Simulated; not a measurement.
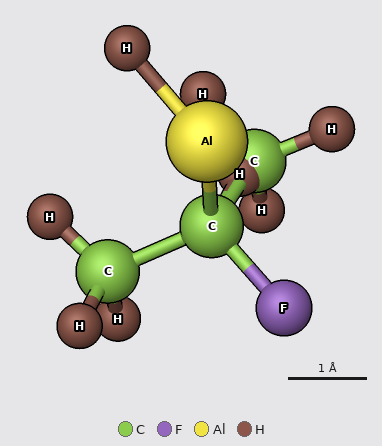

Figure 1. The structure (ball-and-stick view, seen at a tilt). Sticks mark near contacts. Bond lengths as drawn: Al–C 2.07 Å, Al–H 1.58 Å, C–C 1.49 to 1.50 Å, C–F 1.44 Å and C–H 0.30 to 1.20 Å.

**Run report: C₃H₈AlF (charge −1), single-point calculation**

- system: C₃H₈AlF, charge −1, multiplicity 2
- method: UKS PBE0-DH/def2-TZVPP

Some settings of this run were made unusual or wrong on purpose. The geometry comes from this level: PBE0-D4/def2-TZVP.

## Input
```yaml
crystal:
  periodic: [false, false, false]
  atoms:
    - {symbol: C, position_ang: [-1.397981, -0.317611, -0.149443]}
    - {symbol: C, position_ang: [0.034542, 0.000132, -0.392533]}
    - {symbol: C, position_ang: [0.961454, -1.092209, 0.049794]}
    - {symbol: F, position_ang: [0.215948, 0.245932, -1.797969]}
    - {symbol: Al, position_ang: [0.515490, 1.801251, 0.498047]}
    - {symbol: H, position_ang: [-1.607473, -0.477926, 0.929893]}
    - {symbol: H, position_ang: [-1.630457, -1.225090, -0.704483]}
    - {symbol: H, position_ang: [-2.076026, 0.485955, -0.499605]}
    - {symbol: H, position_ang: [0.902397, -1.325692, 1.066059]}
    - {symbol: H, position_ang: [2.042546, -0.862547, -0.221612]}
    - {symbol: H, position_ang: [0.635093, -2.052119, -0.511140]}
    - {symbol: H, position_ang: [0.492286, 1.812636, 2.080246]}
    - {symbol: H, position_ang: [-1.097981, -0.317611, -0.149443]}
basis:
  gaussian: {orbitals: def2-TZVPP, point_charges: [{charge: 0.50, position_ang: [6.110, 0.711, -0.913]}]}
total_charge: -1
magnetization: {spin_polarized: true, initial_magnetization: 1}
hamiltonian: {xc: {name: PBE0-DH}}
output: {forces: true}
```

Machine: 4 threads of AMD EPYC, 15 GiB of memory available, shared host.

Command:
```bash
dft run in.yaml --threads 4 --pin off --events-out ev --progress --plain --max-ram 10444MiB
```

## The program's output
```
Functional definition: PBE0-DH
  name "PBE0-DH"
  cite "Brémond & Adamo, J. Chem. Phys. 135, 024106 (2011) doi:10.1063/1.3604569"
  cite "Perdew, Burke & Ernzerhof, Phys. Rev. Lett. 77, 3865 (1996) doi:10.1103/PhysRevLett.77.3865"
  parameter a = 1/2
  parameter c = 1/8
  exchange = (1 - a)*pbe_x + a*exact_x
  correlation = (1 - c)*pbe_c + c*(mp2_os + mp2_ss)
1624 factors; integrals over basis functions are off by at most 2.0e-3 eV
mean field evaluation 1: about -12432.7142 eV, gradient 5.4e1 eV
mean field evaluation 2: about -12432.8327 eV, gradient 5.4e1 eV
mean field evaluation 4: about -12443.9545 eV, gradient 7.1e0 eV
mean field evaluation 8: about -12444.2002 eV, gradient 7.5e-1 eV
mean field evaluation 16: about -12444.2107 eV, gradient 1.3e-2 eV
mean field evaluation 32: about -12444.2107 eV, gradient 6.4e-5 eV
a density is far from that of the atoms, so the factors are made again for it
1652 factors; integrals over basis functions are off by at most 1.9e-3 eV
mean field evaluation 64: about -12444.2092 eV, gradient 1.5e-1 eV
mean field evaluation 96: about -12444.1968 eV, gradient 9.1e-1 eV
mean field -12444.21069874 eV, -457.3163081899 hartree, gradient 6.1e-6 eV, S^2 0.787657; 5 other end points of the search recorded, 0 dependent functions left out
9 core orbitals not correlated: weight in the atoms' cores, before any rotation towards them, 0.999 or more for the frozen orbitals, at most 0.000 for the correlated occupied ones
reference -12444.21072165 eV, -457.3163090316 hartree; 16, 15 occupied and 253, 254 virtual orbitals, 1652 factors
second order -30.01432014 eV of doubles, -0.00000000 eV of singles
the calculation of the forces begins
Total energy: -12447.96251167 eV, -457.4541847717 hartree
Atom 0 at    -1.397981    -0.317611    -0.149443 Å, force  -633.178898    -2.958474     0.390450 eV/Å
Atom 1 at     0.034542     0.000132    -0.392533 Å, force     5.338264     3.709772    -0.417920 eV/Å
Atom 2 at     0.961454    -1.092209     0.049794 Å, force    -0.440066    -1.857690    -3.363045 eV/Å
Atom 3 at     0.215948     0.245932    -1.797969 Å, force    -1.369287    -1.562879     2.091755 eV/Å
Atom 4 at     0.515490     1.801251     0.498047 Å, force     0.771679     2.077204    -1.250353 eV/Å
Atom 5 at    -1.607473    -0.477926     0.929893 Å, force     0.413818     0.433893    -2.069679 eV/Å
Atom 6 at    -1.630457    -1.225090    -0.704483 Å, force    -0.549488     0.594588     0.602610 eV/Å
Atom 7 at    -2.076026     0.485955    -0.499605 Å, force     1.985353    -0.972484     0.716209 eV/Å
Atom 8 at     0.902397    -1.325692     1.066059 Å, force    -0.165856     0.047052     1.635919 eV/Å
Atom 9 at     2.042546    -0.862547    -0.221612 Å, force    -1.915485     0.060098     0.298706 eV/Å
Atom 10 at     0.635093    -2.052119    -0.511140 Å, force     0.811483     0.780208     0.593276 eV/Å
Atom 11 at     0.492286     1.812636     2.080246 Å, force    -0.323416    -0.907705     1.048214 eV/Å
Atom 12 at    -1.097981    -0.317611    -0.149443 Å, force   628.867479     0.469852    -0.329440 eV/Å
Dipole moment:    -1.305412    -2.626556    -0.443751 e Å
```

## What the run reported

- outcome: converged
- total energy: −12447.9625 eV
- mean-field energy: −12444.2107 eV
- ⟨S²⟩: 0.788
- SCF solution under orbital rotations: stable
- largest force (length of the vector): 633.186 eV/Å
- wall time: 23 s (CPU time 86 s)
- peak memory: 1.4 GiB

## Diagnosis

The input was spoiled on purpose: two atoms are placed far too close. The run converged all the same; its numbers are those of the faulty input and shouldn't be used.
